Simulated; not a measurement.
# Mg_i (10-fold void) in LiMgVO4 (Cmcm), charge +2, part 2 of 2

One charge state (+2) of a self-interstitial in LiMgVO4 (Cmcm), run in a cell of 56 host atoms with 1 Mg put in.

Plane-wave PAW DFT, PBEsol; relaxation and single points of a defect supercell at fixed charge in a uniform background.

So far: The structure; Relaxing the atoms, PBEsol.

**2. Relaxing the atoms, PBEsol (continued)**

Level of this step: plane-wave PAW DFT, PBEsol; relaxation of all atoms of a defect supercell at fixed charge in a uniform background.

Step by step (22 of 31):

| step | energy less that of the first step (eV) | largest force component (eV/Å) |
| --- | --- | --- |
| 1 | 0.0000 | 8.1030 |
| 2 | -4.0894 | 2.3930 |
| 4 | -5.3499 | 0.4462 |
| 5 | -5.4486 | 0.1888 |
| 7 | -5.5870 | 0.2624 |
| 8 | -5.6108 | 0.1825 |
| 10 | -5.7068 | 0.0973 |
| 11 | -5.7304 | 0.1087 |
| 12 | -5.7322 | 0.0853 |
| 14 | -5.7514 | 0.2068 |
| 15 | -5.8326 | 0.5920 |
| 17 | -6.2986 | 0.8291 |
| 18 | -6.5253 | 0.6119 |
| 20 | -7.0135 | 0.3285 |
| 21 | -7.1839 | 0.3808 |
| 22 | -7.3427 | 0.4153 |
| 24 | -7.7352 | 0.5405 |
| 25 | -7.9138 | 0.5049 |
| 27 | -8.0577 | 0.2649 |
| 28 | -8.0853 | 0.1731 |
| 30 | -8.0994 | 0.0209 |
| 31 | -8.0996 | 0.0092 |

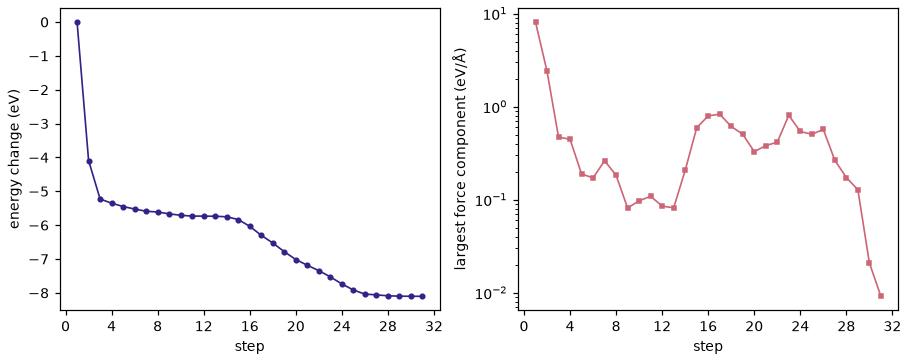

Energy and largest force along the relaxation.

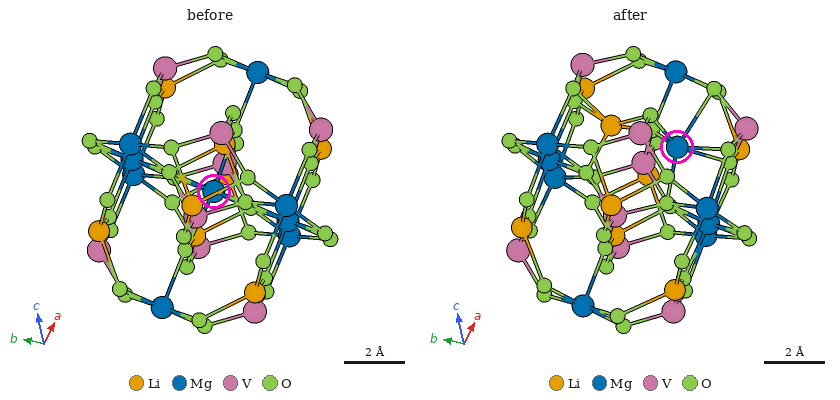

Before and after: the atoms that start within 5 Å of the centre. Mg57, which moves most, is ringed if it is among them.

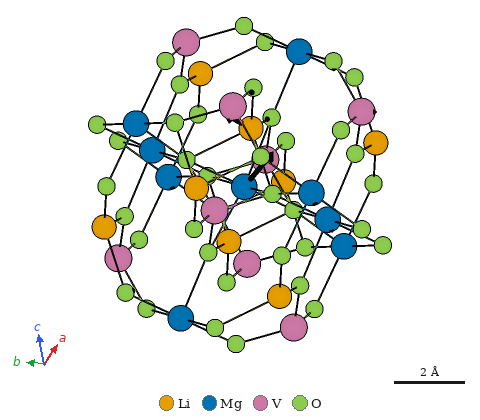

Displacements in the relaxation from the typed sites near the centre, scaled, the mean shift taken out; the longest in the cell stands for 2.46 Å.

The atoms that moved most (Å, from the sites as typed, ahead of the random displacement, the mean shift of all atoms taken out):

```csv
atom,dx,dy,dz,length
Mg57,-0.948,1.676,-1.529,2.459
Li2,1.250,0.149,0.031,1.259
O38,0.040,-0.096,0.206,0.230
V20,-0.198,0.080,0.027,0.216
O44,0.039,-0.096,-0.150,0.182
O47,-0.117,0.107,0.026,0.160
Mg15,-0.102,-0.113,0.047,0.159
Mg12,-0.102,-0.113,0.008,0.153
```

The largest force component ends at 0.0092 eV/Å, within the tolerance of 0.02 eV/Å. The energy fell by 8.10 eV, counted from the randomly displaced start.

Neighbours of Mg57 at the end:

```
atom  distance (Å)
 O45         1.939
 O44         1.976
 O38         1.977
 O27         2.188
 O56         2.189
 Li2         2.338
 O36         2.340
 V20         2.405
```

**3. Single point on the relaxed structure**

Defect states can disperse in a cell of this size, so the energy is taken again at a 2×2×2 shifted mesh, on the relaxed structure. This run also reports how far each state near the gap is spread.

The sampling is now a 2×2×2 shifted mesh.

File qp2.point/input.yaml:

```yaml
crystal:
  checkpoint: "../qp2.relax.run"
  host: checkpoint
total_charge: 2
basis:
  ecutwfc: 420
  xc_grid: 2
hamiltonian:
  xc: pbesol
kpoints:
  mp_grid: { grid: [2, 2, 2], shift: [0.5, 0.5, 0.5] }
scf:
  occupations: { method: fermi_dirac, width: 0.01 }
  max_iter: 60
output:
  forces: true
  eigenvalues: true
  charged_corrections:
    epsilon: [3.63, 3.69, 3.6]
    static_epsilon: [12.15, 8.58, 7.38]
    defect_position: [0.512065, 0.487935, 0.487935]
  eigenstates: { localisation: true }
  populations: true
checkpoint:
  read: "../qp2.relax.run"
  write: "../qp2.point.run"
  compress: false
  write_wavefunctions: false
  write_every: 100000
```

Started as:

```sh
dft run input.yaml --threads 4 --pin off --max-ram 7536MiB --backend cpu --events-out ev --progress --plain --runs-dir out
```

Numbers of over 12 decimals in the logs are rounded to 6 here.

The program printed:

```text
[...]
crystal.checkpoint: the structure is that of <dir>, a `relax` run, at its step 31: its result, under pbesol at a charge of 2 e; 57 atoms read, 0 with a starting moment; crystal.structure_sha256 for this input is
[...]
Crystal: 57 atoms, lattice volume = 599.453 Å³
Basis set: ecut = 420 eV, 11639 PW (Γ), exchange–correlation on 144×120×144 points (8 copies of the dense FFT grid, shifted against one another)
Bands: 261, of which v1, the nominal top of the filled ones, is band 204 counted from 1 (203 counted from 0)
Symmetry: 1 space group operations
[...]
k-points: 4 of 8 (time reversal used)
[...]
Stability of the state it starts from, as read at its close in the unpolarized treatment: not read negative (Ritz values of 1 − χ₀K, real part plus size of imaginary part, from 1.0 to 1.3, by its mixing steps under no symmetry)
[...]
iter 1 solved again at ethr=9.01e-8 eV; its pass at ethr=3.10e-3 eV (dr2=3.68e-4 eV) is discarded
[...]
SCF iter   7: F=-59940.366035 eV  HF=-59940.366035 eV  |F-HF|=2.77e-8  |Δ(HF+E_count)|=   7.10e-8  Δρ=3.02e-6  dr2=6.12e-8  ethr=2.45e-11  ⟨swp⟩=2.0  Hψ=3244  notcnv=0
SCF 1 converged in 7 iterations: F = -59940.366035 eV  dr2 = 6.12e-8
[...]
SCF converged after 7 iterations
Free energy (F): -59940.366035 eV
[...]
Internal energy: -59940.366035 eV  (E = F + TS)
E sigma→0 (E₀):  -59940.366035 eV
Fermi energy:    7.160430 eV
[...]
--- Forces (eV/Å), atoms counted from 1 ---
  atom   1  Li     0.00093687    -0.00434375    -0.00031826
  atom   2  Li     0.00537949    -0.00796683    -0.00288365
  [... 4 atoms left out ...]
  atom   7  Li    -0.00296495    -0.00072175     0.00262793
  [... 10 atoms left out ...]
  atom  18  V     -0.00246559    -0.01306884    -0.00317757
  [... 4 atoms left out ...]
  atom  23  V     -0.01109141     0.02071720    -0.01619898
  [... 1 atom left out ...]
  atom  25  O      0.00230737     0.00366671     0.00484758
  [... 5 atoms left out ...]
  atom  31  O     -0.00158964    -0.00917018     0.00057697
  [... 2 atoms left out ...]
  atom  34  O      0.00314810     0.01021687    -0.00034879
  [... 9 atoms left out ...]
  atom  44  O      0.00416539    -0.00066974     0.00532715
  atom  45  O      0.00611316     0.02217305     0.00169436
  [... 6 atoms left out ...]
  atom  52  O      0.00316936    -0.01123625     0.00341543
  [... 4 atoms left out ...]
  atom  57  Mg    -0.01230929    -0.00219658    -0.00264467
  max |Σ_I F_I| component: 4.26e-5 eV/Å
[...]
F Makov-Payne    = n/a  (the rows are of the electrons' constant alone; dft place-levels tells what screens the charge)
[...]
--- Band table (eV) ---
[...]
[... further k-points left out ...]
--- Löwdin populations: 57 sites ---
  site symbol       q [e]
     0     Li      2.2841
     1     Li      2.2883
  [... 4 atoms left out ...]
     6     Li      2.2831
  [... 10 atoms left out ...]
    17      V     11.6532
  [... 4 atoms left out ...]
    22      V     11.6603
  [... 1 atom left out ...]
    24      O      6.7115
  [... 5 atoms left out ...]
    30      O      6.8550
  [... 2 atoms left out ...]
    33      O      6.9138
  [... 9 atoms left out ...]
    43      O      6.8953
    44      O      6.9929
  [... 6 atoms left out ...]
    51      O      6.8623
  [... 4 atoms left out ...]
    56     Mg      8.4153
  spilling = 0.005413 (of n_electrons = 408.000000)
```

The job ended after 52 s (4 threads of Arm Neoverse V1, shared host; peak memory 3 GiB).

In the SCF lines HF is the Harris–Foulkes energy and dr2 the Hartree energy of the density residual, in eV; the loop may stop once dr2 is under the threshold and the program's other checks hold. Hψ counts applications of the Hamiltonian.

Under PBEsol at a 2×2×2 shifted mesh the largest force component on this structure is 0.03 eV/Å.

From eigenstates.tsv, first k-point; energies on the run's zero. The participation number counts the atoms that a state is spread over, of 57; bands count from 0.

```csv
spin,band,energy (eV),occupation,participation,largest share on,share
both,198,5.023,2.00,24.3,O37,0.11
both,199,5.086,2.00,24.5,O43,0.09
both,200,5.129,2.00,21.4,O53,0.11
both,201,5.261,2.00,21.2,O50,0.08
both,202,5.416,2.00,25.0,O55,0.08
both,203,5.503,2.00,14.1,O28,0.12
both,204,8.826,0.00,2.4,V20,0.63
both,205,8.867,0.00,4.1,V20,0.47
both,206,8.966,0.00,6.2,V23,0.27
both,207,9.087,0.00,4.8,V23,0.37
both,208,9.107,0.00,7.6,V22,0.26
```

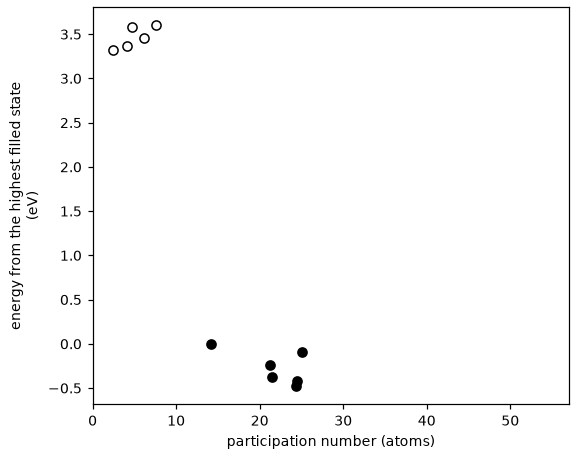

States next to the filling edge at the first k-point: energy against spread. Filled marks are occupied, open marks empty.

Under PBEsol at the first k-point of a 2×2×2 shifted mesh, the highest filled state is spread over 14 of 57 atoms, and the lowest empty one, 3.32 eV above it, is spread over 2 of 57 atoms.

Valence electrons by atom (Löwdin), nearest atoms first, with the excess over far atoms of the same element, which can also hold differences between inequivalent host sites (the log counts sites from 0):

```csv
atom,distance from the centre (Å),electrons,excess
V23,1.95,11.660,-0.027
V18,1.98,11.653,-0.034
O31,1.99,6.855,0.013
O45,2.03,6.993,0.151
O44,2.13,6.895,0.053
Li7,2.15,2.283,0.000
O52,2.18,6.862,0.020
O34,2.21,6.914,0.072
```

**4. What came out**

```json
{
  "charge": "+2",
  "total moment": "none, the run has no spin polarisation",
  "energy gained in the first finished relaxation of this state as set up": "8.10 eV, from the start as set up",
  "largest displacement from the places given at the start": "2.46 Å",
  "neighbours of Mg57": "O 1.94, O 1.98, O 1.98, O 2.19, O 2.19, Li 2.34, O 2.34 Å",
  "highest filled state at the first k-point": "spread over 14 of 57 atoms",
  "lowest empty state at the first k-point": "3.32 eV above it, spread over 2 of 57 atoms"
}
```

**Reading.** At charge +2 the cell relaxes by 8.10 eV from its start (a figure that depends in part on that start) in its first finished relaxation; after the last one (PBEsol) atoms stand up to 2.46 Å from the places given at the start; at the first k-point the highest filled state is spread over 14 of 57 atoms and the lowest empty one lies 3.32 eV above it. The energy fell by 8.100 eV from the randomly displaced start; against the sites as typed, Mg57 ends farthest off, by 2.46 Å, once the mean shift is taken out. Mg57 ends 2.45 Å from where it was put, so the defect's name tells the start alone. Keep in mind: the images are only 8.4 Å apart; PBEsol makes the gap too small and tends to spread out bound carriers.

[Logs are printed without paths, hosts, clocks, repeated set-up lines and the standing remarks that a program may print on its own settings, such as how far it seeks lower states.]

[Hosts, paths, dates, database ids (printed as entryN), source tags and the programs' standing remarks are cut or masked in the printed files.]

[A defect's name tells the site on which it was built; relaxed atoms can leave that site.]

[For some hosts the program warned that the k-mesh of the response run may be too coarse for force constants and the static dielectric constant; such warnings are not shown here.]
